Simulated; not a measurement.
## Run report: CH₄ClNOSi, molecular dynamics (part 1 of 2)

System: CH₄ClNOSi.
Method: RKS BLYP/6-31G*.

The geometry comes from this level: PBE0-D4/def2-TZVP.

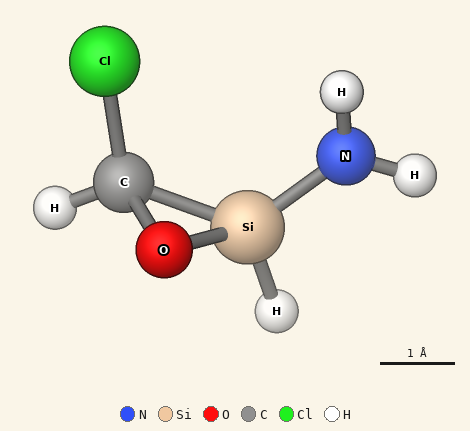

**Figure 1.** The starting structure (ball-and-stick view, seen at a tilt).

The input:
```yaml
crystal:
  periodic: [false, false, false]
  atoms:
    - {symbol: N, position_ang: [-0.411970, -0.724241, -1.388103]}
    - {symbol: Si, position_ang: [0.264000, -0.610697, 0.144667]}
    - {symbol: O, position_ang: [1.361054, 0.584906, 0.517476]}
    - {symbol: C, position_ang: [0.091687, 0.873406, 1.152773]}
    - {symbol: Cl, position_ang: [-0.736056, 2.292626, 0.472952]}
    - {symbol: H, position_ang: [-0.742779, 0.075782, -1.901031]}
    - {symbol: H, position_ang: [-0.458708, -1.585536, -1.903032]}
    - {symbol: H, position_ang: [0.555411, -1.960069, 0.660183]}
    - {symbol: H, position_ang: [0.165960, 1.007424, 2.227015]}
basis:
  gaussian: {orbitals: "6-31G*"}
hamiltonian: {xc: {name: BLYP}}
md: {timestep: 2 fs, n_steps: 30, ensemble: nvt_langevin, temperature: 1500, initial_velocities: maxwell_boltzmann, friction: 0.01, seed: 376}
```

Run on 4 threads of Arm Neoverse V1, 23 GiB of memory available, shared host.

Launched with:
```bash
dft run in.yaml --threads 4 --pin off --events-out ev --progress --plain --max-ram 10444MiB
```

Log:
```
Functional definition: BLYP
  name "BLYP"
  cite "Becke, Phys. Rev. A 38, 3098 (1988) doi:10.1103/PhysRevA.38.3098"
  cite "Lee, Yang & Parr, Phys. Rev. B 37, 785 (1988) doi:10.1103/PhysRevB.37.785"
  parameter beta = 0.0042
  parameter a = 0.04918
  parameter b = 0.132
  parameter c = 0.2533
  parameter d = 0.349
  exchange = b88_x(beta = beta)
  correlation = lyp_c(a = a, b = b, c = c, d = d)
1087 factors; their error is unknown
mean field evaluation 1: about -25024.0210 eV, gradient 8.1e1 eV
mean field evaluation 2: about -24977.9524 eV, gradient 1.6e2 eV
mean field evaluation 4: about -25036.4257 eV, gradient 1.8e1 eV
mean field evaluation 8: about -25037.0194 eV, gradient 8.0e-2 eV
mean field evaluation 16: about -25036.9462 eV, gradient 3.3e-5 eV
mean field -25036.94617665 eV, -920.0908013401 hartree, gradient 3.3e-5 eV, S^2 0.000000; 0 other end points of the search recorded, 0 dependent functions left out
the calculation of the forces begins
reference -25036.94648876 eV, -920.0908128101 hartree; 28, 28 occupied and 63, 63 virtual orbitals, 1087 factors
md step     0: t =     0.00 fs  T =  1333.3 K  F+E_penalty+E_count = -25036.94617665 eV  E_kin = 1.551120 eV  (27 SCF iters)
these checks for a lower state are left out or cut short: starts, cluster_reference, orbital_swaps, neighbouring_geometries, increment
1087 factors; their error is unknown
mean field -25036.37637376 eV, -920.0698614703 hartree, gradient 2.7e-5 eV, S^2 0.000000; 0 other end points of the search recorded, 0 dependent functions left out
the calculation of the forces begins
reference -25036.37668504 eV, -920.0698729096 hartree; 28, 28 occupied and 63, 63 virtual orbitals, 1087 factors
md step     1: t =     2.00 fs  T =   856.9 K  F+E_penalty+E_count = -25036.37637376 eV  E_kin = 0.996867 eV  (30 SCF iters)
[... from here on the SCF iterations and repeated set-up lines of each step are left out, up to the last step ...]
md step     2: t =     4.00 fs  T =   868.3 K  F+E_penalty+E_count = -25036.44666593 eV  E_kin = 1.010130 eV  (31 SCF iters)
md step     3: t =     6.00 fs  T =   662.2 K  F+E_penalty+E_count = -25036.03149338 eV  E_kin = 0.770343 eV  (32 SCF iters)
md step     4: t =     8.00 fs  T =   921.0 K  F+E_penalty+E_count = -25036.24643238 eV  E_kin = 1.071406 eV  (31 SCF iters)
md step     5: t =    10.00 fs  T =  1194.6 K  F+E_penalty+E_count = -25036.47587754 eV  E_kin = 1.389775 eV  (31 SCF iters)
md step     6: t =    12.00 fs  T =   898.3 K  F+E_penalty+E_count = -25036.17898358 eV  E_kin = 1.045086 eV  (31 SCF iters)
md step     7: t =    14.00 fs  T =   866.5 K  F+E_penalty+E_count = -25036.10242506 eV  E_kin = 1.008048 eV  (32 SCF iters)
md step     8: t =    16.00 fs  T =   757.2 K  F+E_penalty+E_count = -25036.01841958 eV  E_kin = 0.880830 eV  (33 SCF iters)
md step     9: t =    18.00 fs  T =   522.4 K  F+E_penalty+E_count = -25035.79858675 eV  E_kin = 0.607706 eV  (32 SCF iters)
md step    10: t =    20.00 fs  T =   884.6 K  F+E_penalty+E_count = -25036.06480288 eV  E_kin = 1.029108 eV  (33 SCF iters)
md step    11: t =    22.00 fs  T =  1001.4 K  F+E_penalty+E_count = -25036.12067962 eV  E_kin = 1.164934 eV  (32 SCF iters)
md step    12: t =    24.00 fs  T =   848.9 K  F+E_penalty+E_count = -25036.01387525 eV  E_kin = 0.987508 eV  (32 SCF iters)
md step    13: t =    26.00 fs  T =  1071.6 K  F+E_penalty+E_count = -25036.19216883 eV  E_kin = 1.246631 eV  (32 SCF iters)
md step    14: t =    28.00 fs  T =   919.0 K  F+E_penalty+E_count = -25035.89222873 eV  E_kin = 1.069080 eV  (32 SCF iters)
md step    15: t =    30.00 fs  T =  1132.9 K  F+E_penalty+E_count = -25036.19027124 eV  E_kin = 1.317999 eV  (31 SCF iters)
md step    16: t =    32.00 fs  T =  1199.8 K  F+E_penalty+E_count = -25036.30509398 eV  E_kin = 1.395799 eV  (32 SCF iters)
md step    17: t =    34.00 fs  T =  1185.2 K  F+E_penalty+E_count = -25036.10514739 eV  E_kin = 1.378841 eV  (31 SCF iters)
md step    18: t =    36.00 fs  T =  1050.5 K  F+E_penalty+E_count = -25036.08987724 eV  E_kin = 1.222034 eV  (31 SCF iters)
md step    19: t =    38.00 fs  T =   909.4 K  F+E_penalty+E_count = -25035.85305483 eV  E_kin = 1.057950 eV  (32 SCF iters)
md step    20: t =    40.00 fs  T =   849.7 K  F+E_penalty+E_count = -25035.90278367 eV  E_kin = 0.988463 eV  (31 SCF iters)
md step    21: t =    42.00 fs  T =   884.3 K  F+E_penalty+E_count = -25035.89013567 eV  E_kin = 1.028761 eV  (32 SCF iters)
md step    22: t =    44.00 fs  T =   825.3 K  F+E_penalty+E_count = -25035.84028675 eV  E_kin = 0.960110 eV  (32 SCF iters)
md step    23: t =    46.00 fs  T =   873.8 K  F+E_penalty+E_count = -25035.97377971 eV  E_kin = 1.016527 eV  (31 SCF iters)
md step    24: t =    48.00 fs  T =   710.3 K  F+E_penalty+E_count = -25035.89541434 eV  E_kin = 0.826376 eV  (32 SCF iters)
md step    25: t =    50.00 fs  T =   676.1 K  F+E_penalty+E_count = -25035.81839628 eV  E_kin = 0.786568 eV  (31 SCF iters)
md step    26: t =    52.00 fs  T =   736.6 K  F+E_penalty+E_count = -25035.99634439 eV  E_kin = 0.856884 eV  (32 SCF iters)
md step    27: t =    54.00 fs  T =   655.5 K  F+E_penalty+E_count = -25035.90769737 eV  E_kin = 0.762569 eV  (32 SCF iters)
md step    28: t =    56.00 fs  T =   663.8 K  F+E_penalty+E_count = -25035.90292617 eV  E_kin = 0.772221 eV  (32 SCF iters)
md step    29: t =    58.00 fs  T =   384.7 K  F+E_penalty+E_count = -25035.71606546 eV  E_kin = 0.447520 eV  (32 SCF iters)
these checks for a lower state are left out or cut short: starts, cluster_reference, orbital_swaps, neighbouring_geometries, increment
1087 factors; their error is unknown
mean field -25035.74106681 eV, -920.0465143706 hartree, gradient 6.5e-6 eV, S^2 0.000000; 0 other end points of the search recorded, 0 dependent functions left out
the calculation of the forces begins
reference -25035.74139024 eV, -920.0465262565 hartree; 28, 28 occupied and 63, 63 virtual orbitals, 1087 factors
1087 factors; their error is unknown
mean field evaluation 256: about -25035.7069 eV, gradient 6.1e0 eV
mean field -25035.74106681 eV, -920.0465143706 hartree, gradient 1.7e-5 eV, S^2 0.000000; 1 other end points of the search recorded, 0 dependent functions left out
the calculation of the forces begins
reference -25035.74139024 eV, -920.0465262565 hartree; 28, 28 occupied and 63, 63 virtual orbitals, 1087 factors
md step    30: t =    60.00 fs  T =   377.6 K  F+E_penalty+E_count = -25035.74106681 eV  E_kin = 0.439220 eV  (30 SCF iters)
```

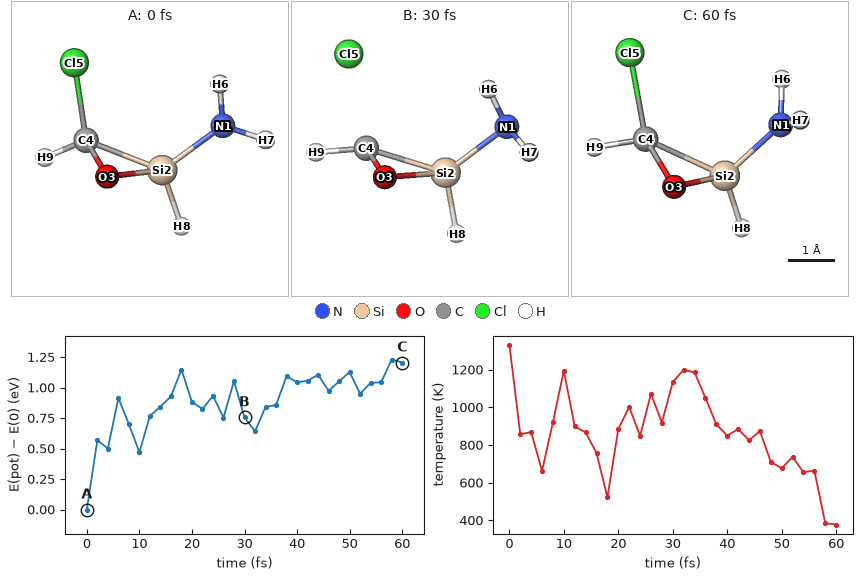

**Figure 2.** Frames of the molecular dynamics (ball-and-stick, seen at a tilt) above the curves, on which the letters mark them. The trajectory kept here has 31 frames over 60 fs. The temperature starts at 1333 K, ranges from 378 to 1333 K and averages 820 K over the second half. The potential energy ends 1.205 eV above its first value. After an unweighted best fit of the last frame on the first, the root-mean-square displacement is 0.54 Å, and H7 has moved furthest (1.17 Å).

```
Total energy: -25035.74139024 eV, -920.0465262565 hartree
Atom 0 at    -0.555446    -0.878372    -1.311922 Å, force    -1.230790    -0.055031    -0.978776 eV/Å
Atom 1 at     0.053385    -0.886295     0.305700 Å, force    -0.638670     2.392533    -0.482798 eV/Å
Atom 2 at     1.346907     0.184020     0.483910 Å, force    -0.412274     1.627882     0.011953 eV/Å
Atom 3 at     0.079487     0.933019     0.994093 Å, force     0.986585    -0.380592     1.314264 eV/Å
Atom 4 at    -0.926777     2.434324     0.264410 Å, force     0.471530    -0.644713    -0.903722 eV/Å
Atom 5 at    -1.382444    -0.354271    -1.647403 Å, force    -0.248889    -0.171919     1.292913 eV/Å
Atom 6 at    -0.028927    -0.786741    -2.175559 Å, force     1.304662    -0.519829     0.194122 eV/Å
Atom 7 at     0.109043    -2.153772     1.035769 Å, force    -0.014616    -0.284735     0.139621 eV/Å
Atom 8 at     0.383750     1.593191     1.880855 Å, force    -0.217538    -1.963596    -0.587577 eV/Å
Dipole moment:    -0.078899    -0.551573    -0.138138 e Å
```

Trajectory as extended XYZ (Å, eV, eV/Å), 31 frames, from step=0 to step=30:
```
9
Properties=species:S:1:pos:R:3:forces:R:3 step=0 time_fs=0.0 energy=-25036.94618 temperature=1333.3
N    -0.4120   -0.7242   -1.3881   -0.1719  -0.0853  -0.2457
Si    0.2640   -0.6107    0.1447   -0.2919  -1.0919   0.2161
O     1.3611    0.5849    0.5175    1.5241   0.6080  -0.0346
C     0.0917    0.8734    1.1528   -0.2728  -0.2398   0.6705
Cl   -0.7361    2.2926    0.4730   -0.6101   1.0278  -0.3814
H    -0.7428    0.0758   -1.9010   -0.2097   0.4629  -0.3096
H    -0.4587   -1.5855   -1.9030   -0.0298  -0.5099  -0.3454
H     0.5554   -1.9601    0.6602    0.0276  -0.2261   0.0497
H     0.1660    1.0074    2.2270    0.0345   0.0543   0.3805
9
Properties=species:S:1:pos:R:3:forces:R:3 step=1 time_fs=2.0 energy=-25036.37637 temperature=856.9
N    -0.4124   -0.7312   -1.3970    0.4594  -0.9629   1.1147
Si    0.2528   -0.6249    0.1482    0.0280  -1.9161   0.7904
O     1.3343    0.5921    0.5130    2.4156   0.5954  -0.0736
C     0.1255    0.8883    1.1702   -1.3905  -1.2390  -5.8260
Cl   -0.7325    2.3031    0.4715   -0.5415   0.8860  -0.2444
H    -0.7066    0.0805   -1.8722   -0.6156   0.9710  -1.1653
H    -0.3867   -1.6321   -1.8400   -0.2221  -0.2345  -0.8084
H     0.6947   -2.0565    0.6310   -0.4632   1.1322  -0.3844
H     0.1109    0.9658    2.1285    0.3299   0.7679   6.5970
9
Properties=species:S:1:pos:R:3:forces:R:3 step=2 time_fs=4.0 energy=-25036.44667 temperature=868.3
N    -0.4114   -0.7419   -1.4030    0.0184  -0.6627  -0.3937
Si    0.2459   -0.6425    0.1527    0.1800  -2.1027   0.8506
O     1.3181    0.5978    0.5076    3.0523   0.6073  -0.1788
C     0.1511    0.8958    1.1662   -2.4649  -0.6551   1.7660
Cl   -0.7314    2.3157    0.4680   -0.4289   0.7285  -0.2029
H    -0.6955    0.1370   -1.8985    0.1632  -1.4677  -0.0463
H    -0.3160   -1.7094   -1.8186   -0.4719   1.7918  -0.3198
H     0.8068   -2.1112    0.5943   -0.7875   1.6413  -0.4612
H     0.0585    0.9801    2.2947    0.7393   0.1193  -1.0139
9
Properties=species:S:1:pos:R:3:forces:R:3 step=3 time_fs=6.0 energy=-25036.03149 temperature=662.2
N    -0.4107   -0.7554   -1.4088    0.0246  -0.3365  -0.5155
Si    0.2421   -0.6631    0.1582    0.1488  -1.5414   0.6816
O     1.3101    0.6026    0.5015    3.2579   0.5665  -0.2693
C     0.1701    0.9058    1.1633   -3.0856  -0.5983   3.7721
Cl   -0.7317    2.3295    0.4607   -0.2889   0.5327  -0.0908
H    -0.6745    0.1366   -1.9258    0.3206  -1.9101   0.2592
H    -0.2519   -1.7168   -1.8307   -0.5482   1.8960  -0.3199
H     0.8741   -2.0999    0.5313   -0.8268   1.4614  -0.2723
H     0.0393    1.0046    2.4312    0.9976  -0.0704  -3.2452
9
Properties=species:S:1:pos:R:3:forces:R:3 step=4 time_fs=8.0 energy=-25036.24643 temperature=921.0
N    -0.4124   -0.7722   -1.4123   -0.0719   0.6207   1.4405
Si    0.2368   -0.6857    0.1653    0.0001  -0.1317   0.3539
O     1.3088    0.6086    0.4955    2.8618   0.3309  -0.2481
C     0.1810    0.9136    1.1721   -2.8805  -0.7487   3.3733
Cl   -0.7334    2.3465    0.4496   -0.1706   0.2651   0.1060
H    -0.6298    0.0615   -1.9384   -0.1890   0.0289  -0.5185
H    -0.2120   -1.6295   -1.8625    0.0757  -0.9083  -1.3267
H     0.9017   -2.0312    0.4535   -0.4818   0.5345   0.1114
H     0.0733    1.0091    2.4424    0.8562   0.0086  -3.2920
9
Properties=species:S:1:pos:R:3:forces:R:3 step=5 time_fs=10.0 energy=-25036.47588 temperature=1194.6
N    -0.4179   -0.7888   -1.4088    0.0349  -1.0699   2.3122
Si    0.2280   -0.7098    0.1731   -0.3627   2.1494  -0.0319
O     1.3151    0.6156    0.4899    1.8604  -0.0415  -0.0212
C     0.1844    0.9167    1.1928   -1.9611  -1.0024   0.9102
Cl   -0.7364    2.3660    0.4354   -0.0844  -0.0502   0.3521
H    -0.5932   -0.0214   -1.9610   -0.7705   2.5338  -1.5286
H    -0.1755   -1.5717   -1.9481    0.4400  -1.5748  -1.0509
H     0.9169   -1.9393    0.3769    0.3760  -1.2009   0.5784
H     0.1415    1.0045    2.3419    0.4674   0.2566  -1.5203
9
Properties=species:S:1:pos:R:3:forces:R:3 step=6 time_fs=12.0 energy=-25036.17898 temperature=898.3
N    -0.4271   -0.8095   -1.4009    0.1985  -1.5035  -2.3614
Si    0.2175   -0.7311    0.1802   -0.4169   3.6216  -0.1640
O     1.3242    0.6225    0.4868    0.8398  -0.4191   0.1343
C     0.1856    0.9171    1.2158   -1.1493  -1.5556  -5.2897
Cl   -0.7401    2.3847    0.4219   -0.0100  -0.3280   0.6109
H    -0.5776   -0.0290   -2.0363   -0.3681   0.6605   0.5083
H    -0.1349   -1.5860   -2.0887   -0.3316   0.8878   1.7099
H     0.9433   -1.8958    0.3090    1.0134  -2.2259   0.8072
H     0.2352    1.0091    2.2121    0.2242   0.8621   4.0446
9
Properties=species:S:1:pos:R:3:forces:R:3 step=7 time_fs=14.0 energy=-25036.10243 temperature=866.5
N    -0.4391   -0.8363   -1.4024    0.1720  -0.1212  -4.3606
Si    0.2067   -0.7488    0.1883    0.7555   2.5109  -0.2490
O     1.3318    0.6270    0.4869    0.0414  -0.7418   0.0404
C     0.1810    0.9140    1.2227   -0.2751  -1.2123  -3.3319
Cl   -0.7439    2.4008    0.4110    0.0368  -0.5107   0.7260
H    -0.5562   -0.0153   -2.0906   -0.2248  -0.6947   2.0036
H    -0.1136   -1.5674   -2.1698   -0.4815   0.9697   2.5521
H     1.0015   -1.9537    0.2703    0.1610  -0.8397   0.7128
H     0.3454    1.0566    2.2459   -0.1853   0.6398   1.9066
9
Properties=species:S:1:pos:R:3:forces:R:3 step=8 time_fs=16.0 energy=-25036.01842 temperature=757.2
N    -0.4519   -0.8639   -1.4133    0.0429   1.1406  -2.8441
Si    0.1940   -0.7653    0.1967    1.6941   1.3290  -0.5214
O     1.3390    0.6269    0.4893   -0.6448  -0.9562  -0.0266
C     0.1736    0.9079    1.2172    1.2030  -0.1580   0.6100
Cl   -0.7491    2.4142    0.4016    0.0665  -0.6415   0.7064
H    -0.5391   -0.0242   -2.0794   -0.4025  -0.5300   1.9667
H    -0.0918   -1.5098   -2.1598   -0.0234  -0.3973   1.5319
H     1.0520   -2.0402    0.2701   -0.7157   0.4929   0.6145
H     0.4429    1.1379    2.3553   -1.2201  -0.2795  -2.0374
9
Properties=species:S:1:pos:R:3:forces:R:3 step=9 time_fs=18.0 energy=-25035.79859 temperature=522.4
N    -0.4657   -0.8844   -1.4248   -0.5929   1.5503   0.7655
Si    0.1808   -0.7785    0.2031    2.0226   0.8953  -0.6707
O     1.3470    0.6239    0.4931   -1.1186  -1.1257  -0.0719
C     0.1696    0.8965    1.2119    1.9019   0.5185   1.3265
Cl   -0.7573    2.4248    0.3929    0.0859  -0.7534   0.6474
H    -0.5381   -0.0530   -2.0147   -0.6723   0.8785   0.7537
H    -0.0544   -1.4622   -2.1061    1.0570  -2.1867  -0.5490
H     1.0646   -2.0923    0.3079   -1.0592   1.0076   0.4970
H     0.4955    1.2060    2.3817   -1.6244  -0.7843  -2.6986
9
Properties=species:S:1:pos:R:3:forces:R:3 step=10 time_fs=20.0 energy=-25036.06480 temperature=884.6
N    -0.4832   -0.8965   -1.4286    0.7305  -1.4970   0.8251
Si    0.1702   -0.7893    0.2064    2.0937   0.8821  -0.4776
O     1.3518    0.6181    0.4946   -1.2262  -1.2818  -0.1242
C     0.1733    0.8793    1.2130    1.7529   0.7434   0.3530
Cl   -0.7689    2.4328    0.3847    0.0646  -0.8094   0.5421
H    -0.5670   -0.0555   -1.9330   -0.7070   2.0044  -0.5295
H     0.0423   -1.4929   -2.0942   -0.1366  -0.2977   0.7174
H     1.0520   -2.1071    0.3836   -1.1417   1.1110   0.3060
H     0.4838    1.2476    2.2925   -1.4302  -0.8550  -1.6122
```

Time and hardware: the run behind this (9 atoms in its input) took 32 s on 4 threads of Arm Neoverse V1. The machine was shared, and the program was a development build.
